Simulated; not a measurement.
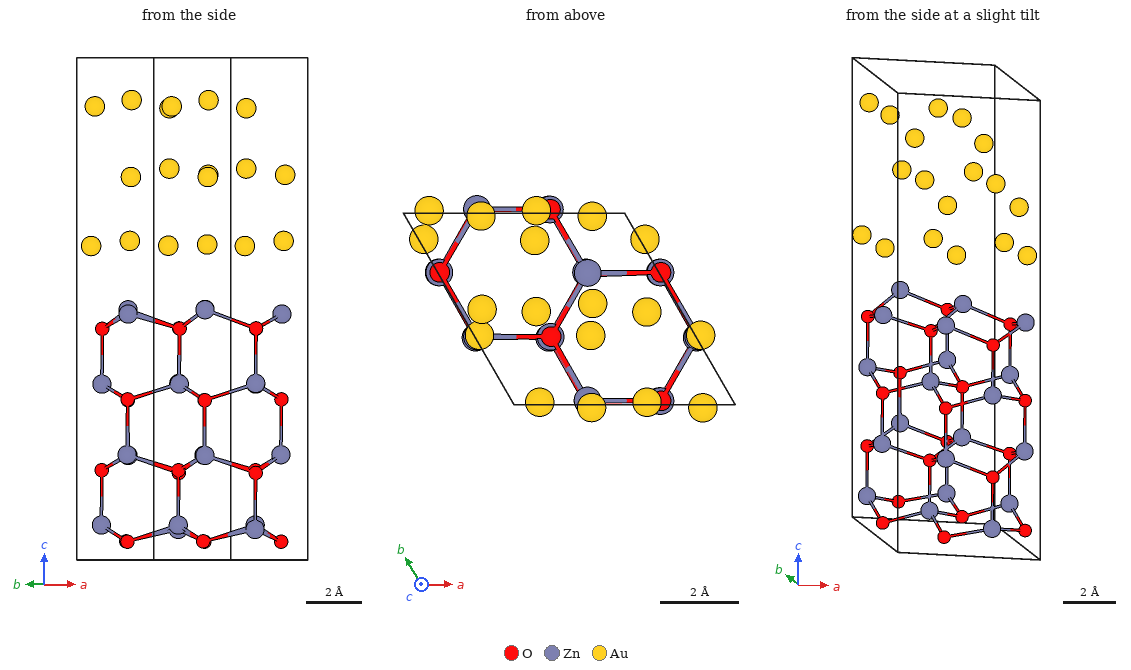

A ball-and-stick picture of a periodic stack of two materials, seen from the side, from above and from the side at a slight tilt; the box is the simulation cell in a reduced setting, and 1×1 cells are drawn in the plane (a layer on the cell's face shows at both ends).

What are the two materials, and along which planes are they stacked?

Answer. ZnO (0 0 1) (P6_3mc, 24 atoms) and Au (1 1 1) (Fm-3m, 12 atoms).

Give the in-plane cell and the period of the stack.

Answer. The in-plane vectors are 5.68 and 5.68 Å long, those of ZnO, to which Au is strained; the stack repeats after 18.6 Å.

The atoms and the stacking vector were relaxed with the program, DFT PBE, scalar-relativistic, plane waves, PAW, the in-plane cell held. The two parents, named as they started, are listed structures, not always the stable forms, and thin layers can change their stacking on relaxation.

Cost: the PBE cell relaxation behind this (36 atoms in its input) took 26 min (wall time) on 8 threads of Intel Xeon Platinum 8488C (Sapphire Rapids), with a peak memory of 7.6 GiB. The host was shared, and the program was a development build.
